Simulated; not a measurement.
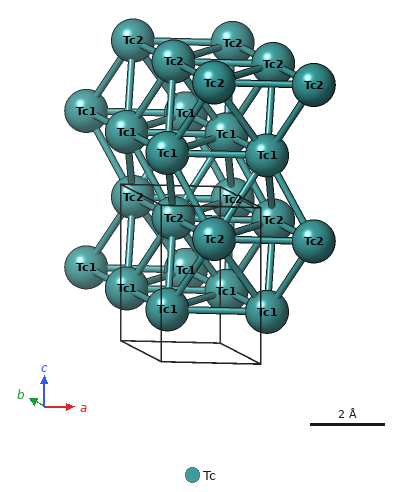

Figure 1. The structure (ball-and-stick view of the cell of the calculation, repeated 2 × 3 × 2, seen slightly off an axis; atoms are numbered from 1 in the order of the input). Near neighbours in the crystal (not all of them lie inside the picture): Tc has 12 Tc at 2.71 to 2.74 Å.

Single-point calculation of Tc (charge +0.2)

Tc (P6₃/mmc, 2 atoms in the cell, total charge +0.2), computed with DFT PBE, scalar-relativistic, plane waves, PAW, no spin polarisation.

The structure derives from an entry of the Crystallography Open Database. Figures and captions count atoms from 1; the log counts them from 0 in places.

The program's output:
```
Engine: dft, aarch64-unknown-linux-gnu
Pseudopotentials: kind: paw
Pseudopotential: Tc, paw, valence charge 15, recommended cutoff 500 eV (normal), Tc.paw
Functional definition: PBE
  parameter kappa = 0.804
  parameter beta = 0.06672455060314922
  exchange = pbe_x(kappa = kappa, mu = beta*pi^2/3)
  correlation = pbe_c(beta = beta)
Crystal: 2 atoms, lattice volume = 28.595 Å³
Basis set: ecut = 600 eV, 965 PW (Γ), exchange–correlation on 48×48×72 points (8 copies of the dense FFT grid, shifted against one another)
Bands: 19, of which v1, the nominal top of the filled ones, is band 15 counted from 1 (14 counted from 0)
Symmetry: 24 space group operations
Space group: P63/mmc (ITA 194), of the structure as read, at distance tolerance 3.1e-5 Å
k-points: 135 of 1800
Non-local potential: Tc, projectors of the file, l = 0: 3, l = 1: 3, l = 2: 2, l = 3: 2
PAW form: soft (Blöchl's): semilocal exchange-correlation on the pseudo side does not see the compensation charge
PAW one-centre angular grid: Tc, 590 points (default); XC on 64 Gauss nodes
Initial density: superposition of atomic densities (chi_scale 0.1, normalization cell)
Initial wavefunctions: pseudopotential atomic-orbital guess
Functional: x = pbe(κ = 0.804, μ = 0.2195149727645171), c = pbe(β = 0.06672455060314922)
SCF iter   1: F=—  HF=-10800.675851 eV  |F-HF|=—  |Δ(HF+E_count)|=         —  Δρ=3.91e-2  dr2=4.06e-1  ethr=3.10e-3  ⟨swp⟩=5.1  Hψ=10379  notcnv=0
preconditioner: auto → none  [metal: Δε(μ)=0.011 eV  Ē_g=5.112 eV  σ=0.050 eV  W_gap=0.13  n_scr=8 (ndim 8)  ℏωp=25.8 eV  f_vac=0.000  D(μ)=2.33/eV (n_scr^D=22)  sad-step TF]
SCF iter   2: F=—  HF=-10800.584175 eV  |F-HF|=—  |Δ(HF+E_count)|=   9.17e-2  Δρ=2.17e-2  dr2=1.19e-1  ethr=1.36e-3  ⟨swp⟩=2.0  Hψ=4139  notcnv=0  defer=27
SCF iter   3: F=—  HF=-10800.550554 eV  |F-HF|=—  |Δ(HF+E_count)|=   3.36e-2  Δρ=1.76e-3  dr2=5.20e-4  ethr=3.98e-4  ⟨swp⟩=2.8  Hψ=4746  notcnv=0  defer=27
SCF iter   4: F=—  HF=-10800.550602 eV  |F-HF|=—  |Δ(HF+E_count)|=   4.83e-5  Δρ=1.73e-4  dr2=5.28e-6  ethr=1.74e-6  ⟨swp⟩=2.5  Hψ=4196  notcnv=0  defer=27
SCF iter   5: F=—  HF=-10800.550604 eV  |F-HF|=—  |Δ(HF+E_count)|=   1.87e-6  Δρ=3.50e-5  dr2=2.05e-7  ethr=1.77e-8  ⟨swp⟩=2.9  Hψ=4487  notcnv=0  defer=27
SCF iter   6: F=-10800.550604 eV  HF=-10800.550604 eV  |F-HF|=1.30e-9  |Δ(HF+E_count)|=   7.08e-8  Δρ=5.83e-6  dr2=1.76e-9  ethr=3.36e-10  ⟨swp⟩=4.9  Hψ=8748  notcnv=0
SCF 1 converged in 6 iterations: F = -10800.550604 eV  dr2 = 1.76e-9
  greatest PAW one-centre occupation: 0.990 electrons in one spin orbital (limit 2), on the Tc atom at site 1 (counted from 0), in its partial waves of l = 0
```

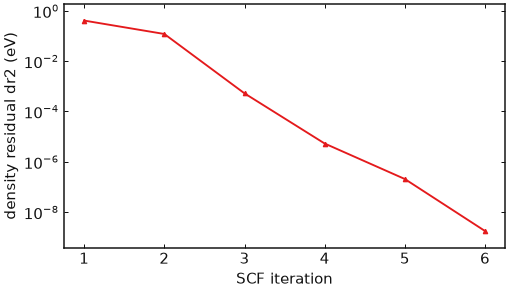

Figure 2. Convergence of the self-consistent field: density residual dr2 against the SCF iteration. The residual falls at every step.

```
SCF converged after 6 iterations
Free energy (F): -10800.550604 eV
Harris-Foulkes:  -10800.550604 eV  (|F-HF|=1.30e-9)
Internal energy: -10800.547147 eV  (E = F + TS)
E sigma→0 (E₀):  -10800.548876 eV
Entropy (-TS):   -0.003457 eV (-1.728 meV/atom)
Fermi energy:    22.275152 eV
--- Per-component energies (eV) ---
  E_band       = -101.354831
  E_kinetic    = 1241.255654
  E_local      = -2363.192406  (includes V_loc(G=0)·N_el)
  E_nonlocal   = 570.968877
  E_hartree    = 638.248468
  E_xc         = -476.519626
  E_vxc        = -586.686350  (∫ρ·V_xc dr)
  E_paw        = -6556.081132  (= ΣΔE_a)
  E_vpaw       = -240.196633  (= ΣTr[D̂ρ^β])
  E_aug_tail   = -0.000023  (compensation charges beyond the density's cutoff)
  E_ewald      = -3855.226960
  E_smearing   = -0.003457  (= −TS)
  E_closure    = -0.000000  (closes the sum)
  E_deformation_potential = 6.507329  (in the stress; not in F)
  Σ components = -10800.550604   (vs F -10800.550604, Δ=0.00e0)
--- Forces (eV/Å), atoms counted from 1 ---
  atom   1  Tc     0.00000000     0.00000000     0.00000000
  atom   2  Tc     0.00000000    -0.00000000     0.00000000
  max |Σ_I F_I| component: 1.39e-17 eV/Å
--- Stress (GPa, compression-positive) ---
        9.389159       0.000000       0.000000
        0.000000       9.389159       0.000000
        0.000000       0.000000       9.457605
  P = ⅓ Tr σ = 9.4120 GPa (94.120 kbar)
--- Band table (eV; the first three rows and the last of 135) ---
  k-point 0: bands = ["-44.4748", "-44.2353", "-17.0822", "-15.9821", "-15.9821", "-15.7969", "-15.7969", "-15.7559", "15.1484", "16.9872", "20.8288", "20.8288", "20.8866", "21.5394", "21.5394", "22.2513", "22.2513", "24.1224", "24.8970"]
  k-point 1: bands = ["-44.4659", "-44.2446", "-17.0344", "-15.9751", "-15.9751", "-15.8093", "-15.8040", "-15.8040", "15.3202", "17.0406", "20.7438", "20.7438", "20.7966", "21.4383", "21.4383", "22.4790", "22.4790", "23.6140", "24.9066"]
  k-point 2: bands = ["-44.4404", "-44.2710", "-16.8972", "-15.9602", "-15.9552", "-15.9552", "-15.8243", "-15.8243", "15.8021", "17.1687", "20.5751", "20.6210", "20.6210", "21.1930", "21.1930", "22.4633", "23.0078", "23.0078", "24.8655"]
  k-point 134: bands = ["-44.1987", "-44.1987", "-16.8156", "-16.8156", "-16.5367", "-16.5367", "-15.9927", "-15.9927", "18.5616", "18.5616", "19.1340", "19.1340", "20.6235", "20.6235", "22.2754", "22.2754", "24.9710", "24.9710", "31.7688"]
--- Bader charges: 2 sites ---
  site symbol  charge [e]  shift [e]
     0     Tc      0.1000     0.0000
     1     Tc      0.1000     0.0000
  estimated error of the sums over rays = 1.1e-4 e
```

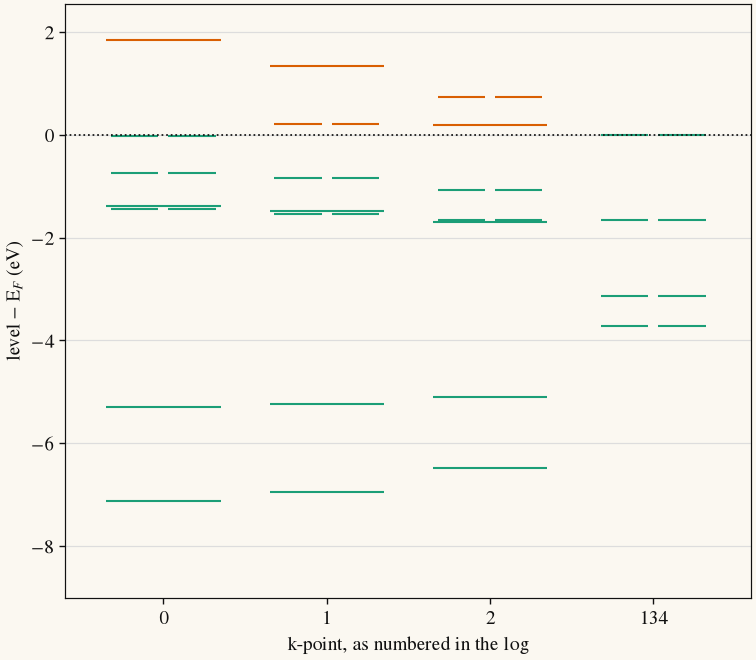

Figure 3. Kohn–Sham levels near the Fermi level (dotted) at the few k-points that the log prints; levels within 0.02 eV of each other stand side by side. The system is metallic on the full mesh.

This output came from the following input.

The input:
```yaml
crystal:
  lattice:
    - [2.74, 0.0, 0.0]
    - [-1.37, 2.3729096064, 0.0]
    - [0.0, 0.0, 4.398]
  atoms:
    - { symbol: Tc, position: [0.3333333333, 0.6666666667, 0.25] }
    - { symbol: Tc, position: [0.6666666667, 0.3333333333, 0.75] }
total_charge: 0.2
basis:
  ecutwfc: 600
  fft_grid_basis: typed
kpoints:
  mp_grid: { grid: [15, 15, 8] }
hamiltonian:
  xc: pbe
  pseudopotentials: { kind: paw }
scf:
  occupations: { method: gaussian, width: 0.05 }
output:
  forces: true
  stress: true
  eigenvalues: true
  bader: true
  write_density: true
  volumetric_format: npy
```

Command:
```bash
dft run input.yaml --threads 1 --pin off --max-ram 2560MiB --backend cpu --events-out ev --progress --plain --runs-dir out
```

Key numbers:

| quantity | value |
| --- | --- |
| outcome | converged |
| space group (tolerance 0.01 Å) | P6₃/mmc (194) |
| electrons treated | 29.800 |
| free energy | −10800.5506 eV |
| Fermi energy | 22.275 eV |
| gap on the k-point mesh | none (metallic) |
| pressure | 9.41 GPa |
| largest force (length of the vector) | under 0.001 eV/Å |
| hardware | 1 thread of Arm Neoverse N1, 98 GiB of memory available, shared host |
| wall time | 18 s |
| peak memory | 0.35 GiB |
